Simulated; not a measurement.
# KNiF3: parallel and opposed starts, part 2 of 2

Does KNiF3 prefer parallel or opposed moments?

Plane-wave spin-polarised DFT; first run at PBEsol with U = 6 eV on Ni d; each input names its own settings.

So far, largest site moment (μB): step 2 (run 1 (ferro +)) 1.76; step 3 (start 2: antiferro q=(1/2,1/2,1/2) +−) 1.72.

The database entry behind the starting cell differs from later determinations by our own check (about 0.35 % short), so it need not match the best structure at ambient conditions.

### Step 4. Order 3, typed as antiferro q=(0,0,1/2) +−

Level of this step: PBEsol with U = 6 eV on Ni d; plane-wave spin-polarised DFT, collinear, default PAW files, self-consistent single point.

A self-consistent run from these starting moments shows which magnetic state they lead to.

The shells start from the occupation matrices of the lowest run so far, in the hope that the orders share one orbital state.

The cell is doubled to 10 atoms to hold this order.

This run holds the same structure in another cell (a 8.000 → 4.000 Å, b 5.657 → 4.000 Å, c 5.657 → 8.000 Å, α 60.0 → 90.0°, β 45.0 → 90.0°, γ 45.0 → 90.0°).

Input file input.yaml:

```yaml
crystal:
  lattice:
    - [4.0, 0.0, 0.0]
    - [0.0, 4.0, 0.0]
    - [0.0, 0.0, 8.0]
  atoms:
    - { symbol: K, position: [0.0, 0.0, 0.0] }
    - { symbol: K, position: [0.0, 0.0, 0.5] }
    - { symbol: Ni, position: [0.5, 0.5, 0.25], spin: 2.0 }
    - { symbol: Ni, position: [0.5, 0.5, 0.75], spin: -2.0 }
    - { symbol: F, position: [0.5, 0.5, 0.0] }
    - { symbol: F, position: [0.5, 0.5, 0.5] }
    - { symbol: F, position: [0.0, 0.5, 0.25] }
    - { symbol: F, position: [0.0, 0.5, 0.75] }
    - { symbol: F, position: [0.5, 0.0, 0.25] }
    - { symbol: F, position: [0.5, 0.0, 0.75] }
magnetization:
  spin_polarized: true
kpoints:
  mp_grid: { grid: [8, 8, 4] }
hamiltonian:
  xc: pbesol
  hubbard:
    occupation_matrices:
      a1_more:
        matrix:
          - [0.9951, 0.0, 0.0, 0.0, 0.0]
          - [0.0, 0.998, 0.0, 0.0, 0.0]
          - [0.0, 0.0, 0.998, 0.0, 0.0]
          - [0.0, 0.0, 0.0, 0.9951, 0.0]
          - [0.0, 0.0, 0.0, 0.0, 0.998]
      a1_less:
        matrix:
          - [0.11, 0.0, 0.0, 0.0, 0.0]
          - [0.0, 0.998, 0.0, 0.0, 0.0]
          - [0.0, 0.0, 0.998, 0.0, 0.0]
          - [0.0, 0.0, 0.0, 0.11, 0.0]
          - [0.0, 0.0, 0.0, 0.0, 0.998]
    sites:
      - { site: 2, l: d, u_eff: 6.0, starting_ns: [{ spin: up, occupation_matrix: a1_more }, { spin: down, occupation_matrix: a1_less }] }
      - { site: 3, l: d, u_eff: 6.0, starting_ns: [{ spin: up, occupation_matrix: a1_less }, { spin: down, occupation_matrix: a1_more }] }
scf:
  occupations: { method: fermi_dirac, width: 0.1 }
  lower_state_search: "off"
checkpoint:
  write: ground.run
  compress: false
  write_wavefunctions: false
  write_every: 100000
```

Run with:

```bash
dft run input.yaml --threads 8 --pin off --max-ram 15360MiB --backend cpu --events-out ev --progress --plain --runs-dir out
```

Numbers of over 12 decimals in the logs are rounded to 6 here.

The log of the run:

```text
[...]
Crystal: 10 atoms, lattice volume = 128.000 Å³
Basis set: ecut = 420 eV, 2475 PW (Γ)
Bands: 60, of which v1, the nominal top of the filled ones, is band 48 counted from 1 (47 counted from 0)
Symmetry: 16 space group operations
[...]
k-points: 45 of 256
[...]
Starting moments: Σ|m| = 4 μB on 2 of 10 sites
[...]
Free energy (F): -19447.853015 eV
[...]
Internal energy: -19447.853015 eV  (E = F + TS)
E sigma→0 (E₀):  -19447.853015 eV
Fermi energy:    6.968444 eV
[...]
--- Specified on-site occupations, and those of the state reported ---
  electrons in the specified blocks: 16.3964 specified, 16.3793 found
[...]
Occupation matrices written to <dir>
[key lines of the parts left out:]
SCF converged after 16 iterations
Magnetization: 0.0000 μB (48.0000 up, 48.0000 down)
```

The job ended after 5.9 s (8 threads of Arm Neoverse V2, shared host; peak memory 1 GiB; 40 s of CPU time).

Site moment by atom:

| atom | site moment (μB) |
| --- | --- |
| K1 | 0.00 |
| K2 | 0.00 |
| Ni3 | 1.74 |
| Ni4 | -1.74 |
| F5 | 0.00 |
| F6 | 0.00 |
| F7 | 0.05 |
| F8 | -0.05 |
| F9 | 0.05 |
| F10 | -0.05 |

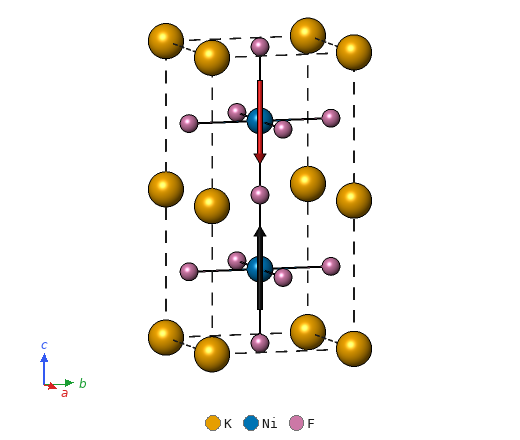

Site moment as arrows, the longest 1.74 μB. Up and down stand for the sign. Arrows give size and sign along the axis of quantisation, drawn up and down the page. The two directions have two colours. Some periodic images of atoms are drawn too.

The run ends antiferromagnetic, with moments up to 1.74 μB, 5.16 meV an atom below the first run in free energy.

### Step 5. Start 4: antiferro q=(0,1/2,1/2) +−

The shells start from the occupation matrices of the lowest run so far, in the hope that the orders share one orbital state.

This order needs a doubled cell of 10 atoms.

This run holds the same structure in another cell (b 4.000 → 8.000 Å, c 8.000 → 5.657 Å, α 90.0 → 45.0°).

input.yaml, the sections that differ from step 4:

```yaml
crystal:
  lattice:
    - [4.0, 0.0, 0.0]
    - [0.0, 8.0, 0.0]
    - [0.0, 4.0, 4.0]
  atoms:
    - { symbol: K, position: [0.0, 0.0, 0.0] }
    - { symbol: K, position: [0.0, 0.5, 0.0] }
    - { symbol: Ni, position: [0.5, 0.0, 0.5], spin: 2.0 }
    - { symbol: Ni, position: [0.5, 0.5, 0.5], spin: -2.0 }
    - { symbol: F, position: [0.5, 0.25, 0.0] }
    - { symbol: F, position: [0.5, 0.75, 0.0] }
    - { symbol: F, position: [0.0, 0.0, 0.5] }
    - { symbol: F, position: [0.0, 0.5, 0.5] }
    - { symbol: F, position: [0.5, 0.75, 0.5] }
    - { symbol: F, position: [0.5, 0.25, 0.5] }
kpoints:
  mp_grid: { grid: [8, 4, 8] }
# magnetization, hamiltonian, scf, checkpoint: as in step 4
```

The log of the run:

```text
[...]
Crystal: 10 atoms, lattice volume = 128.000 Å³
Basis set: ecut = 420 eV, 2497 PW (Γ)
Bands: 60, of which v1, the nominal top of the filled ones, is band 48 counted from 1 (47 counted from 0)
Symmetry: 16 space group operations
[...]
k-points: 45 of 256
[...]
Starting moments: Σ|m| = 4 μB on 2 of 10 sites
[...]
Free energy (F): -19447.900331 eV
[...]
Internal energy: -19447.900331 eV  (E = F + TS)
E sigma→0 (E₀):  -19447.900331 eV
Fermi energy:    6.812472 eV
[...]
--- Specified on-site occupations, and those of the state reported ---
  electrons in the specified blocks: 16.3964 specified, 16.3938 found
[...]
Occupation matrices written to <dir>
[key lines of the parts left out:]
SCF converged after 16 iterations
Magnetization: 0.0000 μB (48.0000 up, 48.0000 down)
```

The job ended after 5.4 s (8 threads; peak memory 1.1 GiB; 40 s of CPU time).

The run ends antiferromagnetic, with moments up to 1.73 μB, 9.89 meV an atom below the first run in free energy.

### Step 6. Run 5 (ferro +)

An open shell under U can end in several orbital states, so this order is run again from the occupation matrices of the lowest run so far.

Input file input.yaml:

```yaml
crystal:
  lattice:
    - [4.0, 0.0, 0.0]
    - [0.0, 4.0, 0.0]
    - [0.0, 0.0, 4.0]
  atoms:
    - { symbol: K, position: [0.0, 0.0, 0.0] }
    - { symbol: Ni, position: [0.5, 0.5, 0.5], spin: 2.0 }
    - { symbol: F, position: [0.5, 0.5, 0.0] }
    - { symbol: F, position: [0.0, 0.5, 0.5] }
    - { symbol: F, position: [0.5, 0.0, 0.5] }
magnetization:
  spin_polarized: true
kpoints:
  mp_grid: { grid: [8, 8, 8] }
hamiltonian:
  xc: pbesol
  hubbard:
    occupation_matrices:
      a1_more:
        matrix:
          - [0.9951, 0.0, 0.0, 0.0, 0.0]
          - [0.0, 0.998, 0.0, 0.0, 0.0]
          - [0.0, 0.0, 0.998, 0.0, 0.0]
          - [0.0, 0.0, 0.0, 0.9951, 0.0]
          - [0.0, 0.0, 0.0, 0.0, 0.998]
      a1_less:
        matrix:
          - [0.11, 0.0, 0.0, 0.0, 0.0]
          - [0.0, 0.998, 0.0, 0.0, 0.0]
          - [0.0, 0.0, 0.998, 0.0, 0.0]
          - [0.0, 0.0, 0.0, 0.11, 0.0]
          - [0.0, 0.0, 0.0, 0.0, 0.998]
    sites:
      - { site: 1, l: d, u_eff: 6.0, starting_ns: [{ spin: up, occupation_matrix: a1_more }, { spin: down, occupation_matrix: a1_less }] }
scf:
  occupations: { method: fermi_dirac, width: 0.1 }
  lower_state_search: "off"
checkpoint:
  write: ground.run
  compress: false
  write_wavefunctions: false
  write_every: 100000
```

The log of the run:

```text
[...]
Crystal: 5 atoms, lattice volume = 64.000 Å³
Basis set: ecut = 420 eV, 1237 PW (Γ)
Bands: 30, of which v1, the nominal top of the filled ones, is band 24 counted from 1 (23 counted from 0)
Symmetry: 48 space group operations
[...]
k-points: 35 of 512
[...]
Starting moments: Σ|m| = 2 μB on 1 of 5 sites
[...]
Free energy (F): -9723.900721 eV
[...]
Internal energy: -9723.900721 eV  (E = F + TS)
E sigma→0 (E₀):  -9723.900721 eV
Fermi energy:    6.978093 eV
[...]
--- Specified on-site occupations, and those of the state reported ---
  electrons in the specified blocks: 8.1982 specified, 8.1820 found
[...]
Occupation matrices written to <dir>
[key lines of the parts left out:]
SCF converged after 15 iterations
Magnetization: 2.0000 μB (25.0000 up, 23.0000 down)
```

It took 2.7 s on 8 threads; peak memory 0.47 GiB; 16 s of CPU time.

The run ends ferromagnetic, with moments up to 1.76 μB.

It ends on the same state as the earlier run of this order.

### Step 7. Ranking

Lowest of the starts tried; no proof of the ground state. Ranking, by row:

| typed order | final state | order kept | energy over the lowest (meV an atom) | energy (meV a magnetic atom) | largest moment (μB) | net moment (μB a cell) | atoms |
| --- | --- | --- | --- | --- | --- | --- | --- |
| antiferro q=(1/2,1/2,1/2) +- | antiferromagnetic | yes | 0 | 0 | 1.722 | 0 | 10 |
| antiferro q=(0,1/2,1/2) +- | antiferromagnetic | yes | 4.42 | 22.1 | 1.733 | 0 | 10 |
| antiferro q=(0,0,1/2) +- | antiferromagnetic | yes | 9.152 | 45.76 | 1.745 | 0 | 10 |
| ferro + | ferromagnetic | yes | 14.31 | 71.55 | 1.758 | 2 | 5 |

### Step 8. Against a Heisenberg model

Couplings from a run on the lowest state (constrained moments), the nearest shells, then any above a tenth of the largest J:

| pair | distance (Å) | mean J (meV) | range within the shell (meV) |
| --- | --- | --- | --- |
| Ni–Ni | 4.00 | -5.77 | 0 |
| Ni–Ni | 5.66 | -0.0964 | 0 |
| Ni–Ni | 6.93 | -0.00271 | 0 |
| Ni–Ni | 8.00 | 0.0643 | 0 |
| Ni–Ni | 8.94 | 9.8e-4 | 0 |
| Ni–Ni | 9.80 | 1.0e-5 | 0 |

With E = −Σ J e·e over ordered pairs, summed pair by pair out to 11.31 Å, the orders cost (meV a magnetic atom):

| typed order | self-consistent | from the couplings |
| --- | --- | --- |
| antiferro q=(1/2,1/2,1/2) +- | 0.0 | 0.0 |
| antiferro q=(0,1/2,1/2) +- | 22.1 | 21.6 |
| antiferro q=(0,0,1/2) +- | 45.8 | 44.6 |
| ferro + | 71.5 | 69.2 |

### Step 9. Outcome

```json
{"lowest state found": "antiferromagnetic (typed antiferro q=(1/2,1/2,1/2) +−)", "largest site moment in that state": "1.72 μB", "net moment a cell in that state": "0 μB", "next state": "antiferromagnetic, 22.1 meV a magnetic atom higher"}
```

**Reading.** Of the runs that finished, the antiferromagnetic state from the start «antiferro q=(1/2,1/2,1/2) +−» lies lowest, with moments up to 1.72 μB, 22 meV a magnetic atom below the next, another antiferromagnetic state. The moments on Ni change by no more than 3 % between the orders, so they keep their size. The couplings rank the orders as the self-consistent runs do; the largest miss is 2.32 meV, on an order at 71.5 meV.

Caveats: Only 4 distinct collinear end states were compared; further patterns, canted and longer-period orders are not in the ranking. The cell is a database entry; whether it is the phase that this substance takes at low temperature was not checked, so the results belong to this structure alone. The program's own search for lower states was off in the run that this rests on.

[Logs and program files are shortened in this print: banners, set-up blocks, solver, clock and traceback lines can be left out without a mark of their own.]

[Logs are printed without paths, hosts, clocks, repeated set-up lines and the standing remarks that a program may print on its own settings, such as how far it seeks lower states.]

[Hosts, paths, dates, database ids (printed as entryN), source tags and the programs' standing remarks are cut or masked in the printed files.]

[Where a cell is said to come from a database of computed structures, the database is the Materials Project.]
